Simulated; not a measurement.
**PH+ (doublet): one geometry, many settings at distance P1–H2 = 1.779 Å**

Aim: run PH+ (doublet) at one geometry under a spread of methods and options, and see what each costs and gives.

Computed with an electronic-structure code, Gaussian basis. Level: the settings change from run to run.

27 further runs of the same task are left out: 1 for a known fault of the program, 20 that didn't finish, 6 set aside as unsound or not needed.

### Step 1. What is computed

The geometry derives from a PBE0/def2-TZVP stationary point (not a proven minimum). One bond is set to the value named and the two fragments are kept rigid.

2 atoms, charge 1, spin multiplicity 2.

Atoms are counted from 1 here; the program's logs count them from 0.

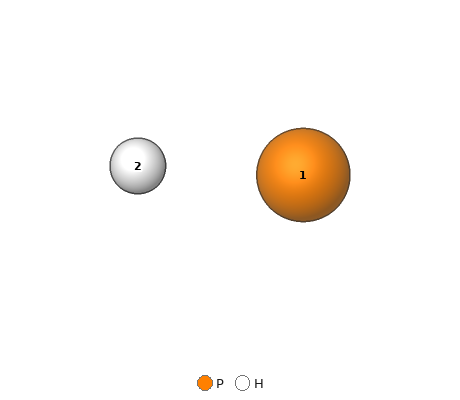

The geometry (phosphorus orange, hydrogen white); atoms are numbered from 1 in the order of the file.

### Step 2. MP2 on ROHF/cc-pVTZ

in.yaml

```yaml
crystal:
  periodic: [false, false, false]
  atoms:
    - {symbol: P, position_ang: [0.000000, 0.000000, 0.000000]}
    - {symbol: H, position_ang: [0.000000, 0.000000, 1.779000]}
basis:
  gaussian: {orbitals: cc-pVTZ}
total_charge: 1
magnetization: {spin_polarized: false, initial_magnetization: 1}
correlation: {method: mp2, electrons: outside_noble_gas}
```

On the command line:

```
$ dft run in.yaml --threads 1 --pin off --events-out ev --progress --plain --max-ram 2393MiB
```

Output:

```text
Functional definition: HF
  name "HF"
  cite "Fock, Z. Phys. 61, 126 (1930) doi:10.1007/BF01340294"
  parent pbe
  exchange = exact_x
  correlation = 0
266 factors; integrals over basis functions are off by at most 1.4e-3 eV
mean field evaluation 1: about -9276.2687 eV, gradient 5.7e0 eV
mean field evaluation 2: about -9276.2692 eV, gradient 5.7e0 eV
mean field evaluation 4: about -9276.4599 eV, gradient 3.3e-1 eV
mean field evaluation 8: about -9276.4605 eV, gradient 2.3e-4 eV
mean field evaluation 16: about -9276.4605 eV, gradient 2.2e-6 eV
mean field -9276.46046651 eV, -340.9036343336 hartree, gradient 1.5e-6 eV, S^2 0.750000; 2 other end points of the search recorded, 0 dependent functions left out
mean field evaluation 32: about -9276.6171 eV, gradient 8.6e-5 eV
mean field evaluation 64: about -9276.6201 eV, gradient 6.4e-3 eV
5 core orbitals not correlated: weight in the atoms' cores, before any rotation towards them, 1.000 or more for the frozen orbitals, at most 0.000 for the correlated occupied ones
reference -9276.46046651 eV, -340.9036343336 hartree; 3, 2 occupied and 40, 41 virtual orbitals, 266 factors
second order -2.60046332 eV of doubles, -0.08772724 eV of singles
Total energy: -9279.14865708 eV, -341.0024235148 hartree
```

Wall time 0.42 s (1 thread of Arm Neoverse V1, shared host).

### Step 3. CISDTQ/6-31G

in.yaml

```yaml
crystal:
  periodic: [false, false, false]
  atoms:
    - {symbol: P, position_ang: [0.000000, 0.000000, 0.000000]}
    - {symbol: H, position_ang: [0.000000, 0.000000, 1.779000]}
basis:
  gaussian: {orbitals: 6-31G}
total_charge: 1
magnetization: {spin_polarized: false, initial_magnetization: 1}
correlation: {active_space: {ras: {orbitals: [2, 1, 7], electrons: 5, max_holes: 4, max_particles: 4}, fixed_orbitals: true}}
scf: {lower_state_search: off}
output: {forces: true}
```

Same command.

Output (excerpt; [...] marks lines left out):

```text
Functional definition: HF
  name "HF"
  cite "Fock, Z. Phys. 61, 126 (1930) doi:10.1007/BF01340294"
  parent pbe
[...]
172 factors; integrals over basis functions are off by at most 3.1e-4 eV
[...]
mean field -9275.12406406 eV, -340.8545224493 hartree, gradient 8.1e-7 eV, S^2 0.750000; 0 other end points of the search recorded, 0 dependent functions left out
reference -9275.12406406 eV, -340.8545224493 hartree; 8, 7 occupied and 7, 8 virtual orbitals, 172 factors
state -9276.68557238 eV, -340.9119068217 hartree
[...]
Total energy: -9276.68557238 eV, -340.9119068217 hartree
Atom 0 at     0.000000     0.000000     0.000000 Å, force    -0.000000     0.000000     2.286236 eV/Å
Atom 1 at     0.000000     0.000000     1.779000 Å, force    -0.000000    -0.000000    -2.286236 eV/Å
Dipole moment:    -0.000000    -0.000000     0.136627 e Å
Checks for a lower state left out: starts, cluster_reference, orbital_swaps, neighbouring_geometries, increment
```

It took 0.51 s on 1 thread of Arm Neoverse V1, shared host.

From the report: 1,175 determinants.

### Step 4. CISD/STO-3G

in.yaml

```yaml
crystal:
  periodic: [false, false, false]
  atoms:
    - {symbol: P, position_ang: [0.000000, 0.000000, 0.000000]}
    - {symbol: H, position_ang: [0.000000, 0.000000, 1.779000]}
basis:
  gaussian: {orbitals: STO-3G}
total_charge: 1
magnetization: {spin_polarized: false, initial_magnetization: 1}
correlation: {active_space: {ras: {orbitals: [2, 1, 2], electrons: 5, max_holes: 2, max_particles: 2}, fixed_orbitals: true}}
output: {forces: true}
```

Same command.

Output:

```text
Functional definition: HF
  name "HF"
  cite "Fock, Z. Phys. 61, 126 (1930) doi:10.1007/BF01340294"
  parent pbe
  exchange = exact_x
  correlation = 0
102 factors; integrals over basis functions are off by at most 9.4e-6 eV
mean field evaluation 1: about -9173.9613 eV, gradient 4.1e0 eV
mean field evaluation 2: about -9173.9590 eV, gradient 4.1e0 eV
mean field evaluation 4: about -9174.0698 eV, gradient 8.0e-2 eV
mean field evaluation 8: about -9174.0698 eV, gradient 4.2e-6 eV
mean field -9174.06979824 eV, -337.1408466773 hartree, gradient 4.2e-6 eV, S^2 0.750000; 2 other end points of the search recorded, 0 dependent functions left out
reference -9174.06979824 eV, -337.1408466773 hartree; 8, 7 occupied and 2, 3 virtual orbitals, 102 factors
state -9175.54704462 eV, -337.1951344805 hartree
the calculation of the forces begins
Total energy: -9175.54704462 eV, -337.1951344805 hartree
Atom 0 at     0.000000     0.000000     0.000000 Å, force     0.000000     0.000000     3.881955 eV/Å
Atom 1 at     0.000000     0.000000     1.779000 Å, force    -0.000000    -0.000000    -3.881955 eV/Å
Dipole moment:    -0.000000     0.000000     0.125445 e Å
```

Run time: 0.06 s. Hardware: 1 thread of Arm Neoverse V1, shared host.

From the report: 17 determinants.

### Step 5. CCSDT on ROHF/def2-SVPD

in.yaml

```yaml
crystal:
  periodic: [false, false, false]
  atoms:
    - {symbol: P, position_ang: [0.000000, 0.000000, 0.000000]}
    - {symbol: H, position_ang: [0.000000, 0.000000, 1.779000]}
basis:
  gaussian: {orbitals: def2-SVPD}
total_charge: 1
magnetization: {spin_polarized: false, initial_magnetization: 1}
correlation: {method: ccsdt, electrons: valence}
```

The command is unchanged.

Output (excerpt; [...] marks lines left out):

```text
Functional definition: HF
  name "HF"
  cite "Fock, Z. Phys. 61, 126 (1930) doi:10.1007/BF01340294"
  parent pbe
[...]
460 factors; integrals over basis functions are off by at most 2.1e-7 eV
[...]
mean field -9273.22900734 eV, -340.7848803994 hartree, gradient 1.6e-6 eV, S^2 0.750000; 3 other end points of the search recorded, 0 dependent functions left out
[...]
determinant -9273.22900734 eV, -340.7848803994 hartree, with singles and doubles -9276.26253976 eV, -340.8963606595 hartree
determinant -9270.18261740 eV, -340.6729276339 hartree, with singles and doubles -9273.15585097 eV, -340.7821919524 hartree
5 core orbitals not correlated: weight in the atoms' cores, before any rotation towards them, 1.000 or more for the frozen orbitals, at most 0.000 for the correlated occupied ones
reference -9273.22900734 eV, -340.7848803994 hartree; 3, 2 occupied and 24, 25 virtual orbitals, 460 factors
second order -2.15839843 eV of doubles, -0.08092620 eV of singles
cycle   1  -2.74994906 eV  change   -5.1e-1 eV  update   6.8e-2
[...]
cycle  16  -3.12257053 eV  change   -3.4e-7 eV  update   1.8e-7
Total energy: -9276.35157787 eV, -340.8996327498 hartree
```

Run time: 1.5 s. Hardware: 1 thread of Arm Neoverse V1, shared host.

From the report: correlation -3.1226 eV; T1 0.025; largest double amplitude 0.14.

### Step 6. BCCD on ROHF/def2-SVP

in.yaml: that of step 5 with these lines changed.

```diff
@@ -6,5 +6,5 @@
 basis:
-  gaussian: {orbitals: def2-SVPD}
+  gaussian: {orbitals: def2-SVP}
 total_charge: 1
 magnetization: {spin_polarized: false, initial_magnetization: 1}
-correlation: {method: ccsdt, electrons: valence}
+correlation: {method: bccd, electrons: all, diis_vectors: 4}
```

Same command.

Output (excerpt; [...] marks lines left out):

```text
Functional definition: HF
  name "HF"
  cite "Fock, Z. Phys. 61, 126 (1930) doi:10.1007/BF01340294"
  parent pbe
[...]
213 factors; integrals over basis functions are off by at most 1.4e-3 eV
[...]
mean field -9273.14892260 eV, -340.7819373396 hartree, gradient 2.1e-6 eV, S^2 0.750000; 3 other end points of the search recorded, 0 dependent functions left out
[...]
determinant -9273.14892260 eV, -340.7819373396 hartree, with singles and doubles -9276.27209621 eV, -340.8967118527 hartree
determinant -9270.11497344 eV, -340.6704417644 hartree, with singles and doubles -9273.14726979 eV, -340.7818766000 hartree
reference -9273.14892260 eV, -340.7819373396 hartree; 8, 7 occupied and 15, 16 virtual orbitals, 213 factors
second order -2.29386665 eV of doubles, -0.07608758 eV of singles
cycle   1  -3.12556976 eV  change   -2.4e-3 eV  update   3.2e-3
[...]
cycle   8  -3.12361093 eV  change    9.5e-6 eV  update   1.1e-5
Total energy: -9276.27253353 eV, -340.8967279238 hartree
```

Run time: 0.63 s. Hardware: 1 thread of Arm Neoverse V1, shared host.

From the report: correlation -3.1236 eV; largest double amplitude 0.14.

### Step 7. BCCD on ROHF/def2-mTZVP

in.yaml

```yaml
crystal:
  periodic: [false, false, false]
  atoms:
    - {symbol: P, position_ang: [0.000000, 0.000000, 0.000000]}
    - {symbol: H, position_ang: [0.000000, 0.000000, 1.779000]}
basis:
  gaussian: {orbitals: def2-mTZVP}
total_charge: 1
magnetization: {spin_polarized: false, initial_magnetization: 1}
correlation: {method: bccd, electrons: outside_noble_gas}
scf: {omitted_lower_state_checks: [cluster_reference]}
```

Same command.

Output (excerpt; [...] marks lines left out):

```text
Functional definition: HF
  name "HF"
  cite "Fock, Z. Phys. 61, 126 (1930) doi:10.1007/BF01340294"
  parent pbe
[...]
210 factors; integrals over basis functions are off by at most 5.3e-4 eV
[...]
mean field -9276.06181320 eV, -340.8889840947 hartree, gradient 8.0e-7 eV, S^2 0.750000; 2 other end points of the search recorded, 0 dependent functions left out
5 core orbitals not correlated: weight in the atoms' cores, before any rotation towards them, 1.000 or more for the frozen orbitals, at most 0.000 for the correlated occupied ones
reference -9276.06181320 eV, -340.8889840947 hartree; 3, 2 occupied and 17, 18 virtual orbitals, 210 factors
second order -1.94510290 eV of doubles, -0.07171461 eV of singles
cycle   1  -2.51784395 eV  change   -5.0e-1 eV  update   6.6e-2
[...]
cycle  12  -2.79346819 eV  change    2.3e-6 eV  update   2.9e-6
Total energy: -9278.85528140 eV, -340.9916421573 hartree
Checks for a lower state left out: cluster_reference
```

It took 0.33 s on 1 thread of Arm Neoverse V1, shared host.

From the report: correlation -2.7935 eV; largest double amplitude 0.15.

### Step 8. HF/6-31G*

in.yaml

```yaml
crystal:
  periodic: [false, false, false]
  atoms:
    - {symbol: P, position_ang: [0.000000, 0.000000, 0.000000]}
    - {symbol: H, position_ang: [0.000000, 0.000000, 1.779000]}
basis:
  gaussian: {orbitals: "6-31G*"}
total_charge: 1
magnetization: {spin_polarized: true, initial_magnetization: 1}
hamiltonian: {xc: hf}
output: {orbitals: {seedname: orbitals}}
```

Launched as before.

Output:

```text
Functional definition: HF
  name "HF"
  cite "Fock, Z. Phys. 61, 126 (1930) doi:10.1007/BF01340294"
  parent pbe
  exchange = exact_x
  correlation = 0
197 factors; integrals over basis functions are off by at most 7.7e-4 eV
mean field evaluation 1: about -9275.3743 eV, gradient 4.7e0 eV
mean field evaluation 2: about -9275.3752 eV, gradient 4.7e0 eV
mean field evaluation 4: about -9275.5955 eV, gradient 3.9e-1 eV
mean field evaluation 8: about -9275.6056 eV, gradient 5.2e-2 eV
mean field evaluation 16: about -9274.9354 eV, gradient 3.9e0 eV
mean field evaluation 32: about -9275.3380 eV, gradient 1.6e0 eV
mean field evaluation 64: about -9259.7750 eV, gradient 1.5e1 eV
mean field -9275.60562397 eV, -340.8722194496 hartree, gradient 6.6e-6 eV, S^2 0.781287; 1 other end points of the search recorded, 0 dependent functions left out
reference -9275.60562397 eV, -340.8722194496 hartree; 8, 7 occupied and 13, 14 virtual orbitals, 197 factors
Total energy: -9275.60562397 eV, -340.8722194496 hartree
```

Run time: 0.15 s. Hardware: 1 thread of Arm Neoverse V1, shared host.

From the report: ⟨S²⟩ of the determinant 0.781 (pure doublet: 0.75).

### Step 9. BCCD(T) on UHF/cc-pVTZ

in.yaml

```yaml
crystal:
  periodic: [false, false, false]
  atoms:
    - {symbol: P, position_ang: [0.000000, 0.000000, 0.000000]}
    - {symbol: H, position_ang: [0.000000, 0.000000, 1.779000]}
basis:
  gaussian: {orbitals: cc-pVTZ}
total_charge: 1
magnetization: {spin_polarized: true, initial_magnetization: 1}
correlation: {method: bccd_t, electrons: outside_noble_gas}
accuracy: high
```

The command is unchanged.

Output (excerpt; [...] marks lines left out):

```text
Functional definition: HF
  name "HF"
  cite "Fock, Z. Phys. 61, 126 (1930) doi:10.1007/BF01340294"
  parent pbe
[...]
607 factors; integrals over basis functions are off by at most 3.8e-9 eV
[...]
mean field -9276.62062517 eV, -340.9095200557 hartree, gradient 7.2e-8 eV, S^2 0.853901; 12 other end points of the search recorded, 0 dependent functions left out
determinant -9276.62062517 eV, -340.9095200557 hartree, with singles and doubles -9279.96611179 eV, -341.0324644214 hartree
determinant -9275.61457660 eV, -340.8725484526 hartree, with singles and doubles -9278.11458122 eV, -340.9644219280 hartree
determinant -9275.37693891 eV, -340.8638154287 hartree, with singles and doubles -9278.00674552 eV, -340.9604590389 hartree
determinant -9273.67657976 eV, -340.8013283824 hartree, with singles and doubles -9276.97686956 eV, -340.9226117955 hartree
5 core orbitals not correlated: weight in the atoms' cores, before any rotation towards them, 1.000 or more for the frozen orbitals, at most 0.000 for the correlated occupied ones
reference -9276.62062517 eV, -340.9095200557 hartree; 3, 2 occupied and 40, 41 virtual orbitals, 607 factors
second order -2.46124763 eV of doubles, -0.00000000 eV of singles
cycle   1  -3.28692022 eV  change   -1.7e-1 eV  update   2.2e-2
[...]
cycle  31  -3.28777862 eV  change   1.0e-10 eV  update  3.3e-10
perturbative correction -0.10886799 eV, -0.0040008247 hartree
Total energy: -9280.01727177 eV, -341.0343445159 hartree
```

It took 3.3 s on 1 thread of Arm Neoverse V1, shared host.

From the report: ⟨S²⟩ of the determinant 0.854 (pure doublet: 0.75); correlation -3.3966 eV; largest double amplitude 0.13.

### Step 10. CCSDT(Q)/B/6-31++G**

in.yaml

```yaml
crystal:
  periodic: [false, false, false]
  atoms:
    - {symbol: P, position_ang: [0.000000, 0.000000, 0.000000]}
    - {symbol: H, position_ang: [0.000000, 0.000000, 1.779000]}
basis:
  gaussian: {orbitals: "6-31++G**"}
total_charge: 1
magnetization: {spin_polarized: true, initial_magnetization: 1}
hamiltonian: {xc: {name: PBE0}}
correlation: {method: ccsdt_q_b, electrons: outside_noble_gas}
scf: {omitted_lower_state_checks: [cluster_reference]}
```

Same command.

Output (excerpt; [...] marks lines left out):

```text
Functional definition: PBE0
  name "PBE0"
  cite "Adamo & Barone, J. Chem. Phys. 110, 6158 (1999) doi:10.1063/1.478522"
  cite "Perdew, Burke & Ernzerhof, Phys. Rev. Lett. 77, 3865 (1996) doi:10.1103/PhysRevLett.77.3865"
  parent pbe
[...]
425 factors; integrals over basis functions are off by at most 2.0e-7 eV
[...]
mean field -9287.88380611 eV, -341.3234343209 hartree, gradient 4.4e-6 eV, S^2 0.755592; 2 other end points of the search recorded, 0 dependent functions left out
5 core orbitals not correlated: weight in the atoms' cores, before any rotation towards them, 1.000 or more for the frozen orbitals, at most 0.000 for the correlated occupied ones
reference -9275.57542033 eV, -340.8711094861 hartree; 3, 2 occupied and 21, 22 virtual orbitals, 425 factors
second order -2.04794567 eV of doubles, -0.07161077 eV of singles
cycle   1  -2.54018063 eV  change   -4.2e-1 eV  update   6.2e-2
[...]
cycle  16  -2.86672278 eV  change   -2.5e-7 eV  update   9.4e-8
perturbative correction -0.00171217 eV, -0.0000629212 hartree
Total energy: -9278.44385528 eV, -340.9765225263 hartree
Checks for a lower state left out: cluster_reference
```

Run time: 2.6 s. Hardware: 1 thread of Arm Neoverse V1, shared host.

From the report: ⟨S²⟩ of the determinant 0.756 (pure doublet: 0.75); correlation -2.8684 eV; T1 0.009; largest double amplitude 0.13. The orbitals are Kohn-Sham ones, so correlation energy and T1 don't compare with those on Hartree-Fock orbitals.

### Step 11. The runs in one table

Where basis and cores are those of an earlier FCI/cc-pVTZ run (-9280.0463 eV), and the state is the same kind, the miss against it is given.

```
                                  level         correlated  functions  energy (eV)  from FCI (meV)    time
                    MP2 on ROHF/cc-pVTZ  outside noble gas         48   -9279.1487           897.6  0.42 s
                           CISDTQ/6-31G            valence         15   -9276.6856                  0.51 s
                            CISD/STO-3G  outside noble gas         10   -9175.5470                  0.06 s
                CCSDT on ROHF/def2-SVPD            valence         32   -9276.3516                   1.5 s
                  BCCD on ROHF/def2-SVP                all         23   -9276.2725                  0.63 s
                BCCD on ROHF/def2-mTZVP  outside noble gas         25   -9278.8553                  0.33 s
                              HF/6-31G*                            21   -9275.6056                  0.15 s
                 BCCD(T) on UHF/cc-pVTZ  outside noble gas         48   -9280.0173            29.0   3.3 s
CCSDT(Q)/B/6-31++G** (on PBE0 orbitals)  outside noble gas         29   -9278.4439                   2.6 s
```

### Step 12. Results

```
quantity                          value
    runs                              9
quickest            CISD/STO-3G, 0.06 s
 slowest  BCCD(T) on UHF/cc-pVTZ, 3.3 s
```

In words: Total energies in different bases, with other cores or another treatment of relativity can't be set against each other. BCCD(T) on UHF/cc-pVTZ took 56 times as long as CISD/STO-3G; the jobs differ in more than the method. Among the correlated runs with a miss given, it spans +29 to +898 meV.
